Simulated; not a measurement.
Geometry relaxation, with input and output: Ca2VO4 (part 1 of 2)

- system: Ca2VO4 (I4/mmm, 7 atoms in the cell)
- method: DFT PBEsol+U, scalar-relativistic, plane waves, PAW, Ueff = 3.25 eV on V d, spin-polarised

The structure derives from an entry of the Crystallography Open Database. It belongs to a series of runs on one base structure; here: Eu -> Ca on all its sites, cell and atoms relaxed. Figures and captions count atoms from 1; the log counts them from 0 in places.

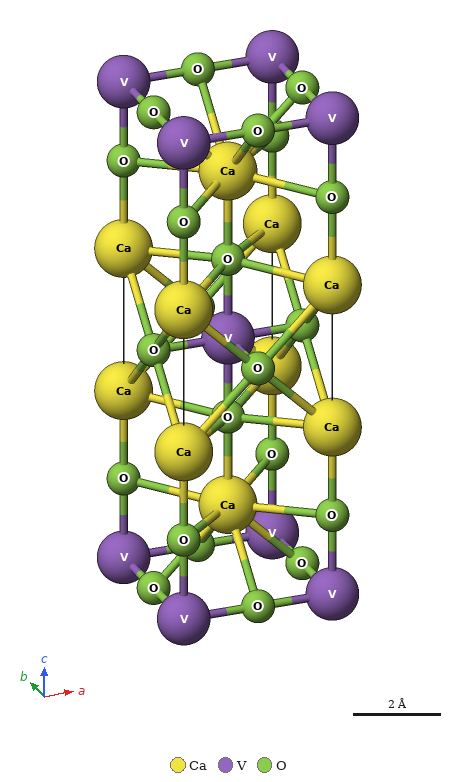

Fig. 1: The input geometry (ball-and-stick view of the cell 2 times as large as that of the calculation, set on its symmetry axes, seen at an oblique angle). An atom can appear more than once, as a periodic image.

**Results in brief**

| quantity | value |
| --- | --- |
| outcome | converged |
| space group (tolerance 0.01 Å) | I4/mmm (139) |
| electrons treated | 57 |
| free energy | −8722.6881 eV |
| Fermi energy | 10.489 eV |
| gap on the k-point mesh | none (metallic) |
| net moment of the cell | 1.00 μB |
| integrated absolute moment | 1.40 μB |
| pressure | −0.02 GPa |
| final volume | 82.21 Å³ |
| largest force (length of the vector) at the end | 0.005 eV/Å |
| final cell | a = 6.560 Å, b = 6.560 Å, c = 6.560 Å, α = 147.27°, β = 147.27°, γ = 46.96° |
| hardware | 8 threads of Arm Neoverse V2, 24 GiB of memory available, shared host |
| wall time | 34 s (CPU time 4.2 min) |
| peak memory | 1.3 GiB |

**Notes**

The electronic state found may not be the lowest one.

**The input**
```yaml
crystal:
  lattice:
    - [-1.8475613046, 1.8475613046, 6.014782252]
    - [1.8475613046, -1.8475613046, 6.014782252]
    - [1.8475613046, 1.8475613046, -6.014782252]
  atoms:
    - { symbol: Ca, position: [0.3505518612, 0.3505518612, 0.0] }
    - { symbol: Ca, position: [0.6494481388, 0.6494481388, 0.0] }
    - { symbol: V, position: [0.0, 0.0, 0.0], spin: 0.91 }
    - { symbol: O, position: [0.5, 0.0, 0.5] }
    - { symbol: O, position: [0.0, 0.5, 0.5] }
    - { symbol: O, position: [0.1657826303, 0.1657826303, 0.0] }
    - { symbol: O, position: [0.8342173697, 0.8342173697, 0.0] }
basis:
  ecutwfc: 420
kpoints:
  mp_grid: { grid: [12, 12, 12] }
hamiltonian:
  xc: pbesol
  hubbard: { sites: [{ species: V, l: d, u_eff: 3.25 }] }
scf:
  occupations: { method: gaussian, width: 0.05 }
  lower_state_search: "off"
output:
  forces: true
  stress: true
  eigenvalues: true
  populations: true
magnetization:
  spin_polarized: true
relax:
  adjacent_minimum: "off"
  f_tol: 0.01
  max_steps: 50
  cell: { stress_tol: 0.1 }
```

Command:
```bash
dft run input.yaml --threads 8 --pin off --max-ram 14336MiB --backend cpu --events-out ev --progress --plain --runs-dir out
```

**Output**
```
basis.fft_grid_basis auto: the FFT boxes are laid along the combinations [[1, 0, 1], [0, 1, 1], [0, 0, 1]] of the cell's own vectors, 3.695, 3.695 and 6.558 Å long. The dense box has 25×25×45 points. Along the cell's own vectors, as sized, it would have 45×45×45, 3.24 times as many. Of the 16 symmetry operations that the crystal satisfies within crystal.symmetry.tolerance (time reversal apart; of a slab, those that keep its plane) the dense box along the cell's own vectors carries 16, and the one as laid loses 12 of those. basis.fft_grid_basis: typed keeps the cell's own vectors: state it where this run's energies or levels are differenced outside the engine with another run's, or held beside a run that keeps those vectors.
Ca: projections on atomic orbitals take those of the free atom [Ne] 3s2 3p6 4s2, of charge +0.00 (hamiltonian.pseudopotentials.projection_atoms); the dataset's partial waves leave at most 2.9e-7 of an orbital's norm unspanned inside its sphere
V: projections on atomic orbitals take those of the free atom [Ne] 3s2 3p6 3d3 4s2, of charge +0.00 (hamiltonian.pseudopotentials.projection_atoms); the dataset's partial waves leave at most 5.8e-7 of an orbital's norm unspanned inside its sphere
O: projections on atomic orbitals take those of the free atom [He] 2s2 2p4, of charge +0.00 (hamiltonian.pseudopotentials.projection_atoms); the dataset's partial waves leave at most 1.9e-8 of an orbital's norm unspanned inside its sphere
Engine: dft, aarch64-unknown-linux-gnu
Pseudopotentials: kind: paw
Pseudopotential: Ca, paw, valence charge 10, recommended cutoff 420 eV (normal), Ca.paw
Pseudopotential: V, paw, valence charge 13, recommended cutoff 420 eV (normal), V.paw
Pseudopotential: O, paw, valence charge 6, recommended cutoff 420 eV (normal), O.paw
Functional definition: PBEsol
  exchange = pbesol_x
  correlation = pbesol_c
Crystal: 7 atoms, lattice volume = 82.125 Å³
Basis set: ecut = 420 eV, 1593 PW (Γ), FFT grids on a1+a3, a2+a3, a3, exchange–correlation on 50×50×90 points (8 copies of the dense FFT grid, shifted against one another)
Bands: 36, of which v1, the nominal top of the filled ones, is band 29 counted from 1 (28 counted from 0)
Symmetry: 16 space group operations
Space group: I4/mmm (ITA 139), of the structure as read, at distance tolerance 4.3e-5 Å
Magnetic group: BNS 139.531 (UNI 1191), of the structure as read, at distance tolerance 4.3e-5 Å
k-points: 163 of 1728
Non-local potential: Ca, projectors of the file, l = 0: 3, l = 1: 2, l = 2: 2
Non-local potential: V, projectors of the file, l = 0: 3, l = 1: 2, l = 2: 3, l = 3: 1
Non-local potential: O, projectors of the file, l = 0: 2, l = 1: 2, l = 2: 1
PAW form: soft (Blöchl's): semilocal exchange-correlation on the pseudo side does not see the compensation charge
PAW frozen core: Ca, regenerated for the run's functional, and the local potential with it (the file was generated under x = pbe(κ = 0.804, μ = 0.2195149727645171), c = pbe(β = 0.06672455060314922))
PAW frozen core: V, regenerated for the run's functional, and the local potential with it (the file was generated under x = pbe(κ = 0.804, μ = 0.2195149727645171), c = pbe(β = 0.06672455060314922))
PAW frozen core: O, regenerated for the run's functional, and the local potential with it (the file was generated under x = pbe(κ = 0.804, μ = 0.2195149727645171), c = pbe(β = 0.06672455060314922))
PAW one-centre angular grid: Ca, 110 points (default); XC on 64 Gauss nodes
PAW one-centre angular grid: V, 590 points (default); XC on 64 Gauss nodes
PAW one-centre angular grid: O, 110 points (default); XC on 64 Gauss nodes
Initial density: superposition of atomic densities (chi_scale 0.1, normalization cell, long waves kept (reshape's long-wave potential 0.15 eV rms))
Starting moments: Σ|m| = 0.91 μB on 1 of 7 sites
Initial wavefunctions: pseudopotential atomic-orbital guess
Functional: x = pbesol(κ = 0.804, μ = 0.12345679012345678), c = pbesol(β = 0.046)
SCF iter   1: F=—  HF=-8724.242006 eV  |F-HF|=—  |Δ(HF+E_count)|=         —  Δρ=4.22e-2 (↑4.22e-2 ↓3.95e-2)  dr2=7.19e0  dr2_m=4.39e-2  M=0.966 μB ∫|m|=1.162 μB  β_m=1.00  ethr=3.10e-3  ⟨swp⟩=9.9  Hψ=60145  notcnv=0  defer=2
preconditioner: auto → Kerker (q_TF=auto, 2.567 Å⁻¹)  [metal: Δε(μ)=0.017 eV  Ē_g=14.538 eV  σ=0.050 eV  W_gap=0.19  n_scr=24 (ndim 8)  ℏωp=27.5 eV  f_vac=0.000  D(μ)=1.58/eV (n_scr^D=10)]
spin=Collinear: Kerker preconditioning applied to the charge; magnetization (m = ρ↑ − ρ↓) channel mixes plain (no charge-response kernel on spin).
SCF iter   2: F=—  HF=-8723.344931 eV  |F-HF|=—  |Δ(HF+E_count)|=   8.97e-1  Δρ=2.52e-2 (↑2.33e-2 ↓2.52e-2)  dr2=3.01e0  dr2_m=1.42e-2  M=1.000 μB ∫|m|=1.279 μB  β_m=1.00  ethr=3.10e-3  ⟨swp⟩=3.7  Hψ=24661  notcnv=0  defer=743
SCF iter   3: F=—  HF=-8722.763546 eV  |F-HF|=—  |Δ(HF+E_count)|=   5.81e-1  Δρ=1.08e-2 (↑1.08e-2 ↓1.03e-2)  dr2=6.61e-1  dr2_m=4.19e-3  M=1.000 μB ∫|m|=1.336 μB  β_m=1.00  ethr=3.10e-3  ⟨swp⟩=4.1  Hψ=29842  notcnv=0  defer=692
SCF iter   4: F=—  HF=-8722.659684 eV  |F-HF|=—  |Δ(HF+E_count)|=   1.04e-1  Δρ=7.70e-3 (↑7.70e-3 ↓7.40e-3)  dr2=1.28e-1  dr2_m=5.32e-4  M=1.000 μB ∫|m|=1.360 μB  β_m=1.00  ethr=1.16e-3  ⟨swp⟩=3.4  Hψ=25221  notcnv=0  defer=622
SCF iter   5: F=—  HF=-8722.664108 eV  |F-HF|=—  |Δ(HF+E_count)|=   4.42e-3  Δρ=2.91e-3 (↑2.81e-3 ↓2.91e-3)  dr2=4.05e-2  dr2_m=8.53e-5  M=1.000 μB ∫|m|=1.366 μB  β_m=0.30  ethr=2.24e-4  ⟨swp⟩=2.9  Hψ=22656  notcnv=0  defer=664
Mixer restart at iter 5: flushing history
spin-set hold released at iteration 5 (site moments contracting): the magnetisation degrees of freedom join the quasi-Newton model from the next iteration; the mixer history was flushed
SCF iter   6: F=—  HF=-8722.676398 eV  |F-HF|=—  |Δ(HF+E_count)|=   1.23e-2  Δρ=2.26e-3 (↑2.26e-3 ↓2.24e-3)  dr2=3.21e-2  dr2_m=1.96e-4  M=1.000 μB ∫|m|=1.376 μB  β_m=0.65  ethr=7.10e-5  ⟨swp⟩=1.5  Hψ=11301  notcnv=0  defer=664
SCF iter   7: F=—  HF=-8722.690652 eV  |F-HF|=—  |Δ(HF+E_count)|=   1.43e-2  Δρ=1.38e-3 (↑1.34e-3 ↓1.38e-3)  dr2=9.67e-3  dr2_m=8.88e-5  M=1.000 μB ∫|m|=1.395 μB  β_m=0.66  ethr=5.62e-5  ⟨swp⟩=2.4  Hψ=17969  notcnv=0  defer=664
SCF iter   8: F=—  HF=-8722.689251 eV  |F-HF|=—  |Δ(HF+E_count)|=   1.40e-3  Δρ=6.70e-4 (↑6.70e-4 ↓4.90e-4)  dr2=4.25e-3  dr2_m=3.07e-5  M=1.000 μB ∫|m|=1.402 μB  β_m=0.73  ethr=1.70e-5  ⟨swp⟩=2.0  Hψ=17745  notcnv=0  defer=664
SCF iter   9: F=—  HF=-8722.688370 eV  |F-HF|=—  |Δ(HF+E_count)|=   8.81e-4  Δρ=4.57e-4 (↑4.57e-4 ↓3.31e-4)  dr2=1.43e-3  dr2_m=1.21e-5  M=1.000 μB ∫|m|=1.399 μB  β_m=0.80  ethr=7.45e-6  ⟨swp⟩=2.4  Hψ=16931  notcnv=0  defer=664
SCF iter  10: F=—  HF=-8722.688153 eV  |F-HF|=—  |Δ(HF+E_count)|=   2.17e-4  Δρ=3.81e-4 (↑3.81e-4 ↓3.81e-4)  dr2=4.55e-4  dr2_m=5.33e-6  M=1.000 μB ∫|m|=1.399 μB  β_m=0.74  ethr=2.50e-6  ⟨swp⟩=2.1  Hψ=15147  notcnv=0  defer=659
SCF iter  11: F=—  HF=-8722.688067 eV  |F-HF|=—  |Δ(HF+E_count)|=   8.57e-5  Δρ=1.06e-4 (↑9.96e-5 ↓1.06e-4)  dr2=3.20e-5  dr2_m=3.22e-6  M=1.000 μB ∫|m|=1.398 μB  β_m=0.83  ethr=7.99e-7  ⟨swp⟩=2.1  Hψ=16001  notcnv=0  defer=639
SCF iter  12: F=—  HF=-8722.688076 eV  |F-HF|=—  |Δ(HF+E_count)|=   9.19e-6  Δρ=3.36e-5 (↑3.36e-5 ↓2.85e-5)  dr2=3.44e-6  dr2_m=9.09e-8  M=1.000 μB ∫|m|=1.397 μB  β_m=0.92  ethr=5.62e-8  ⟨swp⟩=2.5  Hψ=17675  notcnv=0  defer=641
SCF iter  13: F=—  HF=-8722.688078 eV  |F-HF|=—  |Δ(HF+E_count)|=   2.07e-6  Δρ=1.82e-5 (↑1.82e-5 ↓1.30e-5)  dr2=8.88e-7  dr2_m=1.94e-8  M=1.000 μB ∫|m|=1.396 μB  β_m=0.96  ethr=6.03e-9  ⟨swp⟩=2.4  Hψ=17799  notcnv=0  defer=641
iter 14 did not close the SCF: its close was put off until two iterations running show no level that it waits for move by more than its bar (scf_convergence_deferred on its scf_iter line)
SCF iter  14: F=-8722.688078 eV  HF=-8722.688078 eV  |F-HF|=1.63e-8  |Δ(HF+E_count)|=   1.34e-7  Δρ=3.75e-6 (↑3.75e-6 ↓3.30e-6)  dr2=2.49e-8  dr2_m=2.41e-9  M=1.000 μB ∫|m|=1.396 μB  β_m=0.98  ethr=1.75e-10  ⟨swp⟩=10.8  Hψ=57557  notcnv=0
iter 15 did not close the SCF: its close was put off until two iterations running show no level that it waits for move by more than its bar (scf_convergence_deferred on its scf_iter line)
SCF iter  15: F=-8722.688078 eV  HF=-8722.688078 eV  |F-HF|=1.85e-8  |Δ(HF+E_count)|=   2.51e-8  Δρ=3.53e-6 (↑3.53e-6 ↓2.13e-6)  dr2=2.50e-8  dr2_m=6.25e-10  M=1.000 μB ∫|m|=1.396 μB  β_m=0.99  ethr=4.36e-11  ⟨swp⟩=1.6  Hψ=29875  notcnv=0
SCF iter  16: F=-8722.688078 eV  HF=-8722.688078 eV  |F-HF|=2.67e-10  |Δ(HF+E_count)|=   2.65e-9  Δρ=4.33e-7 (↑3.31e-7 ↓4.33e-7)  dr2=6.38e-10  dr2_m=1.08e-11  M=1.000 μB ∫|m|=1.396 μB  ethr=4.36e-11  ⟨swp⟩=2.0  Hψ=32310  notcnv=0
SCF 1 converged in 16 iterations: F = -8722.688078 eV  dr2 = 6.38e-10
  greatest PAW one-centre occupation: 1.000 electrons in one spin orbital (limit 2), on the V atom at site 2 (counted from 0), in its partial waves of l = 0
relax step   1: F+E_penalty+E_count = -8722.68807836 eV  Δ(F+E_penalty+E_count) = +0.000e0 eV  max|allowed force component| = 1.073e-2 eV/Å  Δτ_max = 0.0000 Å  P = +0.150 GPa  Ω = 82.125 Å³  (16 SCF iters, dr2 threshold 1.00e-7 eV, accepted)
Crystal: 7 atoms, lattice volume = 82.197 Å³
Initial density: handed on by an earlier stage of this run
Starting moments: Σ|m| = 0.91 μB on 1 of 7 sites; this step starts from the density that it was given
Initial wavefunctions: those handed on with the density
iter 1 solved again at ethr=1.14e-7 eV; its pass at ethr=3.10e-3 eV (dr2=6.49e-5 eV) is discarded
SCF iter   1: F=—  HF=-8722.687843 eV  |F-HF|=—  |Δ(HF+E_count)|=         —  Δρ=1.31e-4 (↑1.31e-4 ↓1.07e-4)  dr2=6.86e-5  dr2_m=6.30e-7  M=1.000 μB ∫|m|=1.398 μB  β_m=0.30  ethr=1.14e-7  ⟨swp⟩=2.0  Hψ=51562  notcnv=0
preconditioner: auto → Kerker (q_TF=auto, 2.567 Å⁻¹)  [metal: Δε(μ)=0.013 eV  Ē_g=14.432 eV  σ=0.050 eV  W_gap=0.14  n_scr=24 (ndim 8)  ℏωp=27.5 eV  f_vac=0.007  D(μ)=1.05/eV (n_scr^D=2)]
spin=Collinear: Kerker preconditioning applied to the charge; magnetization (m = ρ↑ − ρ↓) channel mixes plain (no charge-response kernel on spin).
SCF iter   2: F=—  HF=-8722.687835 eV  |F-HF|=—  |Δ(HF+E_count)|=   8.12e-6  Δρ=7.38e-5 (↑7.38e-5 ↓6.76e-5)  dr2=3.30e-5  dr2_m=2.53e-7  M=1.000 μB ∫|m|=1.398 μB  β_m=0.50  ethr=1.14e-7  ⟨swp⟩=1.0  Hψ=11744  notcnv=0
SCF iter   3: F=—  HF=-8722.687828 eV  |F-HF|=—  |Δ(HF+E_count)|=   6.51e-6  Δρ=2.89e-5 (↑2.89e-5 ↓2.48e-5)  dr2=8.25e-6  dr2_m=5.20e-8  M=1.000 μB ∫|m|=1.398 μB  β_m=0.59  ethr=5.78e-8  ⟨swp⟩=2.2  Hψ=14225  notcnv=0
SCF iter   4: F=—  HF=-8722.687826 eV  |F-HF|=—  |Δ(HF+E_count)|=   2.04e-6  Δρ=1.38e-5 (↑1.38e-5 ↓1.35e-5)  dr2=2.17e-6  dr2_m=1.70e-9  M=1.000 μB ∫|m|=1.398 μB  β_m=0.68  ethr=1.45e-8  ⟨swp⟩=2.5  Hψ=18361  notcnv=0
SCF iter   5: F=—  HF=-8722.687826 eV  |F-HF|=—  |Δ(HF+E_count)|=   4.65e-7  Δρ=1.20e-5 (↑1.17e-5 ↓1.20e-5)  dr2=6.78e-7  dr2_m=1.19e-9  M=1.000 μB ∫|m|=1.398 μB  β_m=0.72  ethr=3.80e-9  ⟨swp⟩=2.4  Hψ=16581  notcnv=0
SCF iter   6: F=—  HF=-8722.687826 eV  |F-HF|=—  |Δ(HF+E_count)|=   1.20e-7  Δρ=5.49e-6 (↑5.49e-6 ↓4.62e-6)  dr2=1.18e-7  dr2_m=2.12e-9  M=1.000 μB ∫|m|=1.398 μB  β_m=0.80  ethr=1.19e-9  ⟨swp⟩=2.4  Hψ=16968  notcnv=0
SCF iter   7: F=-8722.687826 eV  HF=-8722.687826 eV  |F-HF|=6.11e-10  |Δ(HF+E_count)|=   2.57e-9  Δρ=1.78e-6 (↑1.78e-6 ↓1.33e-6)  dr2=7.15e-9  dr2_m=2.83e-10  M=1.000 μB ∫|m|=1.398 μB  ethr=1.23e-10  ⟨swp⟩=3.1  Hψ=31566  notcnv=0
SCF 2 converged in 7 iterations: F = -8722.687826 eV  dr2 = 7.15e-9
relax step   2: F+E_penalty+E_count = -8722.68782566 eV  Δ(F+E_penalty+E_count) = +2.527e-4 eV  max|allowed force component| = 1.331e-2 eV/Å  Δτ_max = 0.0015 Å  P = +0.018 GPa  Ω = 82.197 Å³  energy of the carried Pulay correction = -2.824e-4 eV  (7 SCF iters, dr2 threshold 7.00e-8 eV, accepted)
Crystal: 7 atoms, lattice volume = 82.211 Å³
iter 1 solved again at ethr=4.10e-8 eV; its pass at ethr=3.10e-3 eV (dr2=2.34e-5 eV) is discarded
```
